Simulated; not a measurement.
# S on the O site in Al₂O₃: how the atoms around it move

S on the O site in Al₂O₃, a crystal with space group R3̄c: neutral, in a supercell of 80 atoms. The atoms were relaxed with PBEsol.

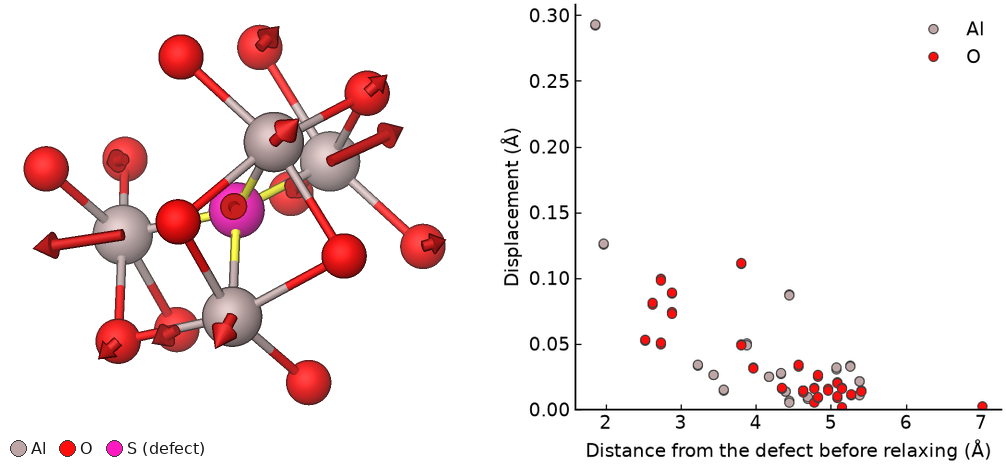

Left: the surroundings of the defect before relaxing, with arrows 5 times as long as the displacements. Right: how far each other atom moves.

The nearest neighbours of the S atom are four Al. Their distance from it grows from 1.92 to 2.14 Å on average. S itself leaves the site's centre by 0.13 Å. The largest displacement of another atom is 0.29 Å; beyond 4.8 Å, half the shortest distance between a defect and its periodic image, no atom moves by more than 0.04 Å.

Run time: 51 s on 4 threads of Arm Neoverse V1, shared host (relaxation of atoms, PBEsol, Al32SO47, 80 atoms, k-mesh 1×1×1, cutoff 420 eV).
